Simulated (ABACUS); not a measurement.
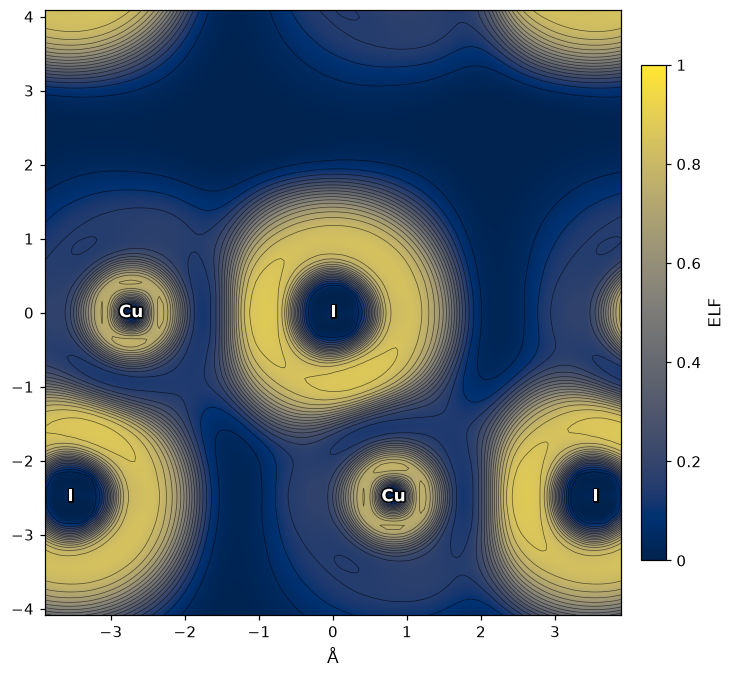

*CuI. Electron localisation function on the (110) plane of the conventional cell.*

Space group P6₃mc; computed pressure about −3 GPa in this cell.

Computed with Kohn-Sham DFT of a periodic cell, PBEsol, PseudoDojo NC SR 0.4.1 PBE standard (ABACUS).

In a pseudopotential calculation such maps are meaningful between the atoms, not at the nuclei.

Q: Interpret the plot.

A:
- The section cuts through I and Cu sites.
- Cu–I (2.62 Å): the ELF is about 0.55 at the midpoint.
- Cu–I (2.73 Å): the ELF is about 0.55 at the midpoint.
- The features right at Cu lie inside the core regions, where the map follows smoothed inner orbitals and isn't to be read closely.

Q: Metal or insulator at this level of theory?

A: It is gapped, with a Kohn–Sham gap of 0.95 eV on the k-point mesh (the band edges may lie off the mesh, which would make the gap smaller).

The PBEsol band structure behind this (4 atoms in its input) took 29 s of wall time on 4 MPI ranks of Intel Xeon 6975P-C (Granite Rapids). The host was shared, so the time is rough.
